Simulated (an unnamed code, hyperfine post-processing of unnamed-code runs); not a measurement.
## Fermi-contact shifts in Na2CuH4C4O10 (Wheatleyite)

Aim: the shifts that the unpaired electrons of Cu give to the NMR lines of 23Na, 1H and 13C in Na2CuH4C4O10 (Wheatleyite) at 340 K.

Method: DFT, PBEsol+U, plane-wave PAW, default files (PAW set soft_2), collinear spin, scalar-relativistic, in the unnamed code.

## (1) Starting point

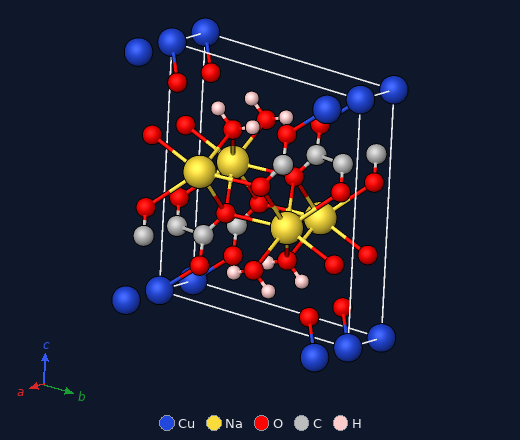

The cell as given, slightly off an axis (copper blue, sodium yellow, oxygen red, carbon light grey, hydrogen pink). 2×1×1 cells are drawn. Bonds to atoms that aren't drawn are left out. Some periodic images of atoms are drawn too.

The cell is an entry of the Crystallography Open Database; it need not be the form that is stable at ambient conditions. The atoms were relaxed beforehand at this level of theory at fixed cell, with all moments parallel.

## (2) The ferromagnetic state

The hyperfine field is read from the state with all Cu moments parallel, which stands for the saturated paramagnet. A Hubbard U holds the open shell closer to the ion than the plain functional does, which changes how much spin reaches the ligands.

Contents of input.yaml:

```yaml
crystal:
  lattice:
    - [3.576, 0.0, 0.0]
    - [-1.7822440508, 7.3194081451, 0.0]
    - [-1.3347573701, -2.7014015615, 8.9810122685]
  atoms:
    - { symbol: Cu, position: [0.0, 0.0, 0.0], spin: 1.0 }
    - { symbol: Na, position: [0.7028687179, 0.299691357, 0.5748320338] }
    - { symbol: Na, position: [0.2971312821, 0.700308643, 0.4251679662] }
    - { symbol: O, position: [0.3080177869, 0.3940307393, 0.7514212736] }
    - { symbol: O, position: [0.6919822131, 0.6059692607, 0.2485787264] }
    - { symbol: O, position: [0.5703826947, 0.0049698015, 0.3579012989] }
    - { symbol: O, position: [0.4296173053, 0.9950301985, 0.6420987011] }
    - { symbol: O, position: [0.1224289326, 0.3472067209, 0.3960910069] }
    - { symbol: O, position: [0.8775710674, 0.6527932791, 0.6039089931] }
    - { symbol: O, position: [0.6739630847, 0.9049030364, 0.1276083107] }
    - { symbol: O, position: [0.3260369153, 0.0950969636, 0.8723916893] }
    - { symbol: O, position: [0.1914916067, 0.2359613804, 0.1622209655] }
    - { symbol: O, position: [0.8085083933, 0.7640386196, 0.8377790345] }
    - { symbol: C, position: [0.7355911077, 0.0293044904, 0.255685778] }
    - { symbol: C, position: [0.2644088923, 0.9706955096, 0.744314222] }
    - { symbol: C, position: [0.0400008422, 0.2217194781, 0.2759702616] }
    - { symbol: C, position: [0.9599991578, 0.7782805219, 0.7240297384] }
    - { symbol: H, position: [0.35234653, 0.3196485695, 0.8211882887] }
    - { symbol: H, position: [0.64765347, 0.6803514305, 0.1788117113] }
    - { symbol: H, position: [0.4773302417, 0.526150724, 0.7979291853] }
    - { symbol: H, position: [0.5226697583, 0.473849276, 0.2020708147] }
magnetization:
  spin_polarized: true
kpoints:
  mp_grid: { grid: [7, 4, 3] }
scf:
  lower_state_search: "off"
  occupations: { method: fermi_dirac, width: 0.02 }
hamiltonian:
  xc: pbesol
  hubbard: [{ species: Cu, l: d, u_eff: 6 }]
output:
  efg:
    contact_densities: true
    quadrupole_moments_barn: { Cu: -0.22, Na: 0.104, O: -0.02558, H: 0.00285783 }
  forces: false
  write_density: true
  write_potential: true
  elf: true
  volumetric_format: npy
```

Launch:

```console
dft run input.yaml --threads 4 --pin off --max-ram 16384MiB --backend cpu --events-out ev --progress --plain --runs-dir out
```

Numbers of over 12 decimals in the logs are rounded to 6 here.

The log of the run:

```text
[a pick of lines, long numbers rounded; other set-up, energy and force rows are left out]
Functional definition: PBEsol
Crystal: 21 atoms, lattice volume = 235.071 Å³
Basis set: ecut = 420 eV, 4565 PW (Γ)
Symmetry: 2 space group operations
Magnetic group: BNS 2.4 (UNI 4), of the structure as read, at distance tolerance 6.2e-5 Å
k-points: 43 of 84
Functional: x = pbesol(κ = 0.804, μ = 0.123457), c = pbesol(β = 0.046)
SCF iter   1: F=—  HF=-16209.590169 eV  |F-HF|=—  |Δ(HF+E_count)|=         —  Δρ=9.06e-2 (↑4.90e-2 ↓9.06e-2)  dr2=3.65e1  dr2_m=2.06e0  M=0.535 μB ∫|m|=0.546 μB  β_m=0.30  ethr=3.10e-3  ⟨swp⟩=6.0  Hψ=27505  notcnv=0  defer=143
preconditioner: auto → Kerker (q_TF=auto, 2.429 Å⁻¹)  [metal: Δε(μ)=0.003 eV  Ē_g=17.208 eV  σ=0.020 eV  W_gap=0.04  n_scr=58 (ndim 8)  ℏωp=23.4 eV  f_vac=0.101  D(μ)=14.04/eV (n_scr^D=134)]
SCF iter   2: F=—  HF=-16202.575823 eV  |F-HF|=—  |Δ(HF+E_count)|=    7.01e0  Δρ=4.53e-2 (↑3.28e-2 ↓4.53e-2)  dr2=1.44e1  dr2_m=6.36e-1  M=0.992 μB ∫|m|=1.022 μB  β_m=0.30  ethr=3.10e-3  ⟨swp⟩=2.9  Hψ=14392  notcnv=0  defer=1215
preconditioner: auto → Resta (q_TF=auto, 2.429 Å⁻¹)  ε∞=3.0  [insulator: Δε(μ)=0.188 eV  Ē_g=16.706 eV  σ=0.020 eV  W_gap=0.98  n_scr=58 (ndim 8)  ℏωp=23.4 eV  f_vac=0.103  D(μ)=0.38/eV (n_scr^D=0)  ε∞_Penn≈3.0]
SCF iter   3: F=—  HF=-16198.684982 eV  |F-HF|=—  |Δ(HF+E_count)|=    3.89e0  Δρ=1.96e-2 (↑1.96e-2 ↓1.83e-2)  dr2=3.39e0  dr2_m=9.18e-2  M=1.000 μB ∫|m|=1.064 μB  β_m=0.30  ethr=3.10e-3  ⟨swp⟩=2.9  Hψ=13407  notcnv=0  defer=1176
SCF iter   4: F=—  HF=-16197.823654 eV  |F-HF|=—  |Δ(HF+E_count)|=   8.61e-1  Δρ=9.36e-3 (↑7.37e-3 ↓9.36e-3)  dr2=7.70e-1  dr2_m=4.23e-2  M=1.000 μB ∫|m|=1.074 μB  β_m=1.00  ethr=2.90e-3  ⟨swp⟩=2.1  Hψ=13627  notcnv=0  defer=1184
SCF iter   5: F=—  HF=-16197.833369 eV  |F-HF|=—  |Δ(HF+E_count)|=   9.72e-3  Δρ=1.38e-2 (↑5.15e-3 ↓1.38e-2)  dr2=5.46e-1  dr2_m=6.41e-2  M=1.000 μB ∫|m|=1.126 μB  β_m=1.00  ethr=6.58e-4  ⟨swp⟩=3.7  Hψ=10968  notcnv=0  defer=1185
SCF iter   6: F=—  HF=-16197.919292 eV  |F-HF|=—  |Δ(HF+E_count)|=   8.59e-2  Δρ=4.63e-3 (↑3.88e-3 ↓4.63e-3)  dr2=1.69e-1  dr2_m=5.53e-4  M=1.000 μB ∫|m|=1.119 μB  β_m=1.00  ethr=4.66e-4  ⟨swp⟩=2.1  Hψ=10062  notcnv=0  defer=1275
SCF iter   7: F=—  HF=-16197.945453 eV  |F-HF|=—  |Δ(HF+E_count)|=   2.62e-2  Δρ=1.29e-3 (↑1.29e-3 ↓1.24e-3)  dr2=1.67e-2  dr2_m=1.59e-5  M=1.000 μB ∫|m|=1.117 μB  β_m=0.30  ethr=1.45e-4  ⟨swp⟩=3.1  Hψ=10357  notcnv=0  defer=1284
SCF iter   8: F=—  HF=-16197.986945 eV  |F-HF|=—  |Δ(HF+E_count)|=   4.15e-2  Δρ=1.84e-3 (↑8.72e-4 ↓1.84e-3)  dr2=1.75e-2  dr2_m=1.32e-3  M=1.000 μB ∫|m|=1.118 μB  β_m=0.65  ethr=1.42e-5  ⟨swp⟩=2.0  Hψ=9999  notcnv=0  defer=1277
SCF iter   9: F=—  HF=-16198.051801 eV  |F-HF|=—  |Δ(HF+E_count)|=   6.49e-2  Δρ=1.77e-3 (↑1.77e-3 ↓9.39e-4)  dr2=7.00e-3  dr2_m=8.12e-4  M=1.000 μB ∫|m|=1.115 μB  β_m=0.69  ethr=1.42e-5  ⟨swp⟩=3.3  Hψ=13244  notcnv=0  defer=1277
SCF iter  10: F=—  HF=-16198.059522 eV  |F-HF|=—  |Δ(HF+E_count)|=   7.72e-3  Δρ=2.59e-3 (↑4.50e-4 ↓2.59e-3)  dr2=1.53e-2  dr2_m=2.77e-3  M=1.000 μB ∫|m|=1.113 μB  β_m=0.64  ethr=5.98e-6  ⟨swp⟩=2.3  Hψ=13547  notcnv=0  defer=1282
[...]
SCF iter  12: F=—  HF=-16198.056205 eV  |F-HF|=—  |Δ(HF+E_count)|=   5.83e-4  Δρ=2.22e-4 (↑9.36e-5 ↓2.22e-4)  dr2=1.33e-4  dr2_m=2.72e-5  M=1.000 μB ∫|m|=1.109 μB  β_m=0.64  ethr=2.57e-6  ⟨swp⟩=2.0  Hψ=7839  notcnv=0  defer=1282
SCF iter  13: F=—  HF=-16198.056191 eV  |F-HF|=—  |Δ(HF+E_count)|=   1.33e-5  Δρ=5.84e-5 (↑5.84e-5 ↓4.56e-5)  dr2=1.90e-5  dr2_m=5.95e-7  M=1.000 μB ∫|m|=1.108 μB  β_m=0.62  ethr=1.14e-7  ⟨swp⟩=2.0  Hψ=9044  notcnv=0  defer=1282
SCF iter  14: F=—  HF=-16198.056477 eV  |F-HF|=—  |Δ(HF+E_count)|=   2.85e-4  Δρ=2.30e-5 (↑1.19e-5 ↓2.30e-5)  dr2=2.27e-6  dr2_m=1.78e-7  M=1.000 μB ∫|m|=1.108 μB  β_m=0.81  ethr=1.63e-8  ⟨swp⟩=2.0  Hψ=8531  notcnv=0  defer=1282
[...]
atom  10  O  V_zz =    +8.769058   η = 0.7156   by run symmetry: allowed   C_q = -5.4239 MHz
            electrostatic potential = -615.839989 V   contact ρ = 2143.838110 e/Å³   contact ρ_s (e/Å³): all electrons +0.334591, valence +0.471813
  atom  11  O  V_zz =    +8.769058   η = 0.7156   by run symmetry: allowed   C_q = -5.4239 MHz
            electrostatic potential = -615.839989 V   contact ρ = 2143.838110 e/Å³   contact ρ_s (e/Å³): all electrons +0.334591, valence +0.471813
  atom  12  O  V_zz =    +8.707661   η = 0.5789   by run symmetry: allowed   C_q = -5.3859 MHz
            electrostatic potential = -615.829885 V   contact ρ = 2143.687133 e/Å³   contact ρ_s (e/Å³): all electrons +0.370555, valence +0.504997
  atom  13  O  V_zz =    +8.707661   η = 0.5789   by run symmetry: allowed   C_q = -5.3859 MHz
            electrostatic potential = -615.829885 V   contact ρ = 2143.687133 e/Å³   contact ρ_s (e/Å³): all electrons +0.370555, valence +0.504997
  atom  14  C  V_zz =    +3.312185   η = 0.5198   by run symmetry: allowed
            electrostatic potential = -406.602243 V   contact ρ = 860.743942 e/Å³   contact ρ_s (e/Å³): all electrons -0.027326, valence -0.029245
  atom  15  C  V_zz =    +3.312185   η = 0.5198   by run symmetry: allowed
            electrostatic potential = -406.602243 V   contact ρ = 860.743942 e/Å³   contact ρ_s (e/Å³): all electrons -0.027326, valence -0.029245
  atom  16  C  V_zz =    +3.358945   η = 0.4936   by run symmetry: allowed
            electrostatic potential = -406.568166 V   contact ρ = 860.743570 e/Å³   contact ρ_s (e/Å³): all electrons -0.027329, valence -0.029068
  atom  17  C  V_zz =    +3.358945   η = 0.4936   by run symmetry: allowed
            electrostatic potential = -406.568166 V   contact ρ = 860.743570 e/Å³   contact ρ_s (e/Å³): all electrons -0.027329, valence -0.029068
  atom  18  H  V_zz =    +3.600821   η = 0.1178   by run symmetry: allowed   C_q = +0.2488 MHz
            electrostatic potential = -35.040248 V   contact ρ = 2.841252 e/Å³   contact ρ_s (e/Å³): all electrons -0.000237, valence -0.000238
  atom  19  H  V_zz =    +3.600821   η = 0.1178   by run symmetry: allowed   C_q = +0.2488 MHz
            electrostatic potential = -35.040248 V   contact ρ = 2.841252 e/Å³   contact ρ_s (e/Å³): all electrons -0.000237, valence -0.000238
  atom  20  H  V_zz =    +3.406826   η = 0.1150   by run symmetry: allowed   C_q = +0.2354 MHz
            electrostatic potential = -35.043886 V   contact ρ = 2.798189 e/Å³   contact ρ_s (e/Å³): all electrons -0.000394, valence -0.000395
  atom  21  H  V_zz =    +3.406826   η = 0.1150   by run symmetry: allowed   C_q = +0.2354 MHz
            electrostatic potential = -35.043886 V   contact ρ = 2.798189 e/Å³   contact ρ_s (e/Å³): all electrons -0.000394, valence -0.000395
--- Band table (eV; the first three rows and the last of 86) ---
  k-point 0 ↑: bands = ["-109.8565", "-67.7537", "-67.7350", "-66.6175", "-46.5862", "-46.5858", "-20.0805", "-20.0020", "-19.1463", "-19.0621", "-18.7178", "-18.7035", "-18.6688", "-18.6652", "-18.6598", "-18.6456", "-17.6903", "-17.5538", "-17.0105", "-16.9675", "-16.8927", "-16.8765", "-8.5181", "-8.3164", "-6.2841", "-6.0181", "-5.7234", "-5.3150", "-5.1029", "-4.7687", "-4.6911", "-3.9873", "-3.8142", "-3.6885", [...]
  k-point 1 ↑: bands = ["-109.8565", "-67.7537", "-67.7350", "-66.6175", "-46.5862", "-46.5858", "-20.0750", "-20.0080", "-19.1359", "-19.0747", "-18.7164", "-18.7063", "-18.6692", "-18.6650", "-18.6603", "-18.6433", "-17.6672", "-17.5730", "-17.0002", "-16.9788", "-16.8892", "-16.8811", "-8.4811", "-8.3544", "-6.2335", "-6.0118", "-5.8120", "-5.3085", "-5.1074", "-4.9072", "-4.4131", "-4.0003", "-3.8403", "-3.7796", [...]
  k-point 2 ↑: bands = ["-109.8565", "-67.7537", "-67.7350", "-66.6175", "-46.5862", "-46.5859", "-20.0767", "-20.0025", "-19.1354", "-19.0743", "-18.7146", "-18.7054", "-18.6750", "-18.6653", "-18.6635", "-18.6504", "-17.6747", "-17.5492", "-17.0460", "-17.0156", "-16.8496", "-16.8400", "-8.5299", "-8.3628", "-6.2697", "-6.0313", "-5.6984", "-5.2168", "-5.1464", "-4.7903", "-4.5253", "-4.0816", "-3.7946", "-3.6260", [...]
  k-point 42 ↓: bands = ["-109.0257", "-66.7071", "-66.6932", "-66.2955", "-46.5848", "-46.5846", "-19.8303", "-19.7781", "-19.0759", "-19.0334", "-18.7264", "-18.7185", "-18.6786", "-18.6752", "-18.6656", "-18.6419", "-17.5804", "-17.5098", "-16.9491", "-16.9358", "-16.7974", "-16.7817", "-8.6404", "-8.4902", "-5.8600", "-5.6493", "-5.3966", "-5.2168", "-5.1429", "-4.8529", "-4.6388", "-4.5871", "-4.2640", "-3.8870" [...]
Occupation matrices written to <dir>
[key lines of the parts left out:]
SCF converged after 19 iterations
Magnetization: 1.0000 μB (59.0000 up, 58.0000 down)
Free energy (F): -16198.056480 eV
Fermi energy:    2.747420 eV
```

Run time: 16 s. Hardware: 4 threads of AMD EPYC 9R45, shared host; peak memory 1.8 GiB; 62 s of CPU time.

The cell holds 1.00 μB on 1 Cu, so S = 0.50. The contact field is B = (2μ₀/3) μB ρ_s, 7.769 T for 1 e/Å³, and A_iso = γB/(2πS) sums over all ions. The valence part leaves out the polarisation of the shells that the files keep in the core (H has none; for Li and Na most or all inner electrons count as valence):

| site | atom | atoms in cell | links to Cu | field (T) | valence part (T) | A_iso (MHz) |
| --- | --- | --- | --- | --- | --- | --- |
| Na | 2 | 2 | no Cu linked through a nearest anion | -0.0232 | -0.0223 | -0.522 |
| H(1) | 18 | 2 | no Cu linked through a nearest anion | -0.00184 | -0.00185 | -0.157 |
| H(2) | 20 | 2 | no Cu linked through a nearest anion | -0.00306 | -0.00307 | -0.260 |
| C(1) | 14 | 2 | 1 Cu through links of 112° (1) | -0.212 | -0.227 | -4.55 |
| C(2) | 16 | 2 | 1 Cu through links of 112° (1) | -0.212 | -0.226 | -4.55 |
| O(1) | 4 | 2 | no Cu within 3.2 Å | 0.0212 | 0.0472 | -0.245 |
| O(2) | 6 | 2 | no Cu within 3.2 Å | 0.0763 | 0.292 | -0.882 |
| O(3) | 8 | 2 | no Cu within 3.2 Å | 0.0790 | 0.289 | -0.913 |
| O(4) | 10 | 2 | bonded to 1 Cu at 1.94 Å | 2.60 | 3.67 | -30.0 |
| O(5) | 12 | 2 | bonded to 1 Cu at 1.95 Å | 2.88 | 3.92 | -33.2 |

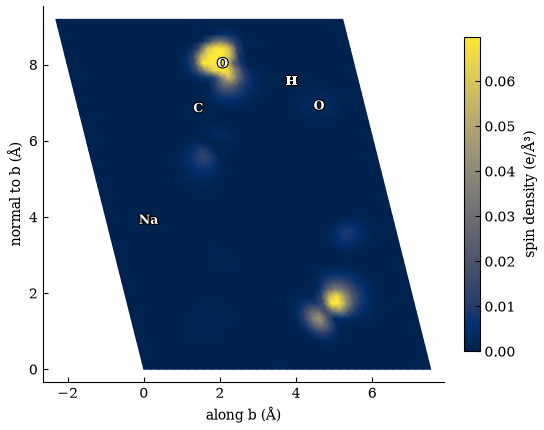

Spin density in the bc plane at fractional x = 0.297, with atoms of Na and O and C and H within 0.2 Å of it. The map starts off the cell's origin, so that atoms lie inside it.

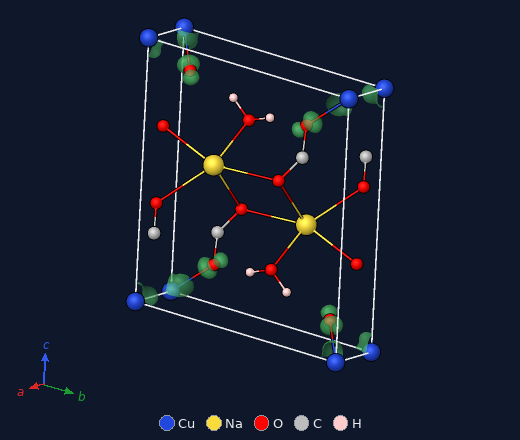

Surface of spin density = 0.069 e/Å³, which holds about 70 % of the integral of its size. Bonds to atoms that aren't drawn are left out.

No flip was run. Θ = 0 is used.

## (3) Other levels of theory

Spin transfer to the ligands hangs on how far the functional delocalises the open shell, so other levels show how much the fields depend on it.

Contact fields (T) with all moments parallel; times on 4 threads of AMD EPYC 9R45, shared host. Each level takes the cutoff that its files ask for.

| level | moment (μB) | time | Na | H(1) | H(2) | C(1) | C(2) | O(1) |
| --- | --- | --- | --- | --- | --- | --- | --- | --- |
| PBEsol +U Cu 6 eV | 1.00 | 16 s | -0.0232 | -0.00184 | -0.00306 | -0.212 | -0.212 | 0.0212 |
| PBEsol +U Cu 4 eV | 1.00 | 16 s | -0.0245 | -0.00194 | -0.00319 | -0.221 | -0.221 | 0.0207 |
| r2SCAN +U Cu 2 eV | 1.00 | 26 s | -0.0208 | -0.00219 | -0.00433 | -0.277 | -0.276 | 0.0159 |

## (4) Scaling to the paramagnet

The shift is δ = B · g μB (S + 1) / (3 k_B (T − Θ)) with g = 2; at 340 K and Θ = 0 K one tesla gives 1976 ppm. The anisotropy is a sum over point dipoles on the Cu ions, scaled alike; on atoms bound to Cu, spin in their own p shell adds an anisotropy that this leaves out.

| site | nucleus | δ_iso (ppm) | reduced anisotropy (ppm) | asymmetry |
| --- | --- | --- | --- | --- |
| Na | 23Na | -46 | 47 | 0.37 |
| H(1) | 1H | -3.6 | 105 | 0.38 |
| H(2) | 1H | -6.0 | 93 | 0.25 |
| C(1) | 13C | -419 | 157 | 0.95 |
| C(2) | 13C | -419 | 181 | 0.40 |
| O(1) | 17O | 42 | 50 | 0.30 |
| O(2) | 17O | 151 | 101 | 0.51 |
| O(3) | 17O | 156 | 81 | 0.17 |
| O(4) | 17O | 5140 | 437 | 0.56 |
| O(5) | 17O | 5690 | 474 | 0.23 |

The reduced anisotropy is δ_zz − δ_iso, with zz the principal value farthest from δ_iso. The Weiss constant adds its own doubt: exchange couplings from semilocal functionals with a U can miss even their sign, and a Θ lower by 100 K would lower every shift by 23 %.

1H MAS at 9.4 T (400.2 MHz), 20 kHz, 340 K; contact and dipolar shift alone, no orbital or quadrupolar part; lines under 1.5 % of the strongest are left out. Lines of the NMR spectrum (strongest = 100):

| position (ppm) | label | intensity |
| --- | --- | --- |
| -106.0 | H(2) -2 | 3.0 |
| -103.6 | H(1) -2 | 4.7 |
| -56.0 | H(2) -1 | 35 |
| -53.6 | H(1) -1 | 41 |
| -6.0 | H(2) centre | 100 |
| -3.6 | H(1) centre | 85 |
| 43.9 | H(2) +1 | 20 |
| 46.3 | H(1) +1 | 24 |
| 93.9 | H(2) +2 | 8.9 |
| 96.3 | H(1) +2 | 11 |
| 146.3 | H(1) +3 | 1.6 |

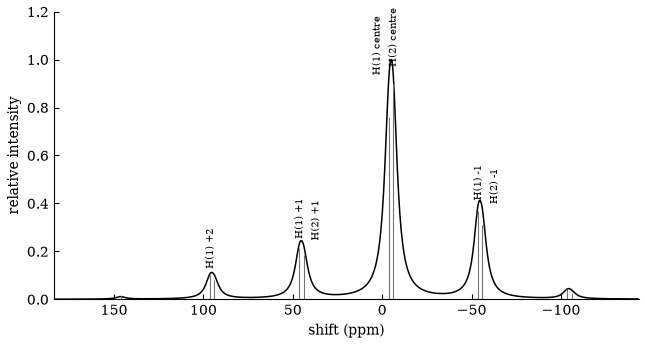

The NMR spectrum, broadened with Lorentzians of width 6.2 ppm; bars mark the lines.

13C MAS at 9.4 T (100.7 MHz), 20 kHz, 340 K; contact and dipolar shift alone, no orbital or quadrupolar part; lines under 1.5 % of the strongest are left out. NMR lines, with heights relative to the strongest:

| position (ppm) | label | intensity |
| --- | --- | --- |
| -618.2 | C(2) -1 | 6.7 |
| -618.1 | C(1) -1 | 5.7 |
| -419.5 | C(2) centre | 99 |
| -419.4 | C(1) centre | 100 |
| -220.8 | C(2) +1 | 5.4 |
| -220.8 | C(1) +1 | 5.6 |

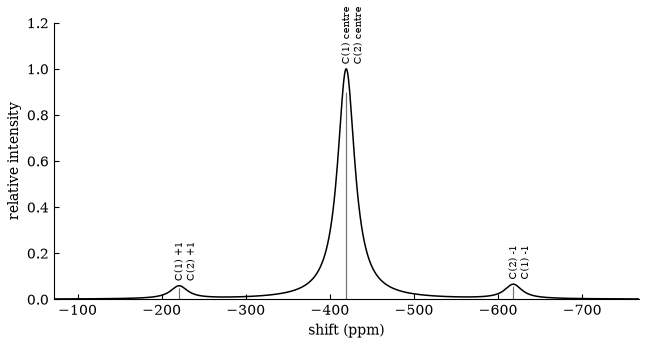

The NMR spectrum, broadened with Lorentzians of width 25 ppm; bars mark the lines.

## (5) Results

| Item | Value |
| --- | --- |
| spin of Cu | 0.50 |
| 23Na contact shift at 340 K, Θ = 0 K | -46 ppm |
| 1H contact shift at 340 K, Θ = 0 K | -3.6, -6.0 ppm |
| 13C contact shift at 340 K, Θ = 0 K | -419, -419 ppm |
| 17O contact shift at 340 K, Θ = 0 K | 42, 151, 156, 5140, 5690 ppm |

In words: At 340 K the Cu moments shift 23Na on Na by -46 ppm, 1H on H(1) by -3.6 ppm, 1H on H(2) by -6.0 ppm, 13C on C(1) by -419 ppm, 13C on C(2) by -419 ppm and 17O on O(1) by 42 ppm, scaled with a pure Curie law. No Weiss constant was computed, so the shifts are given for a pure Curie law; each 30 K of Θ would move them by about 9 %. Over the levels shown that keep the moment, the field at Na runs from -0.0245 T (PBEsol +U Cu 4 eV) to -0.0208 T (r2SCAN +U Cu 2 eV). 1 further run of this session (trial settings, or flips that did not finish) is not shown. The shift of Na, H(2), C(1) and C(2) is negative: the spin density at the nucleus is opposite to the Cu moments, the mark of spin polarisation outweighing delocalisation. All this holds only well above the ordering temperature and the strongest exchange, neither of which is computed. The orbital (chemical) shift and the pseudocontact shift from g anisotropy are not included. g = 2 is used; Cu²⁺ has g near 2.2, which would raise the shifts by about a tenth. For anions bound to the magnetic ion the point-dipole anisotropy lacks the spin in their own p orbitals, and their lines are broad and relax fast. On O(1), O(2), O(3), O(4) and O(5) total and valence fields differ by over a quarter of the total (by up to 2.8 times the total); that core part hangs on the functional and on the program's treatment of the cores, and where it exceeds the total neither size nor sign of the shift is settled. The dipole sum is for a spherical crystallite; bulk susceptibility, which broadens real lines, and quadrupolar couplings are left out.

[Logs are printed without paths, hosts, clocks, repeated set-up lines and the standing remarks that a program may print on its own settings, such as how far it seeks lower states.]

[Hosts, paths, dates, database ids (printed as entryN), source tags and the programs' standing remarks are cut or masked in the printed files.]
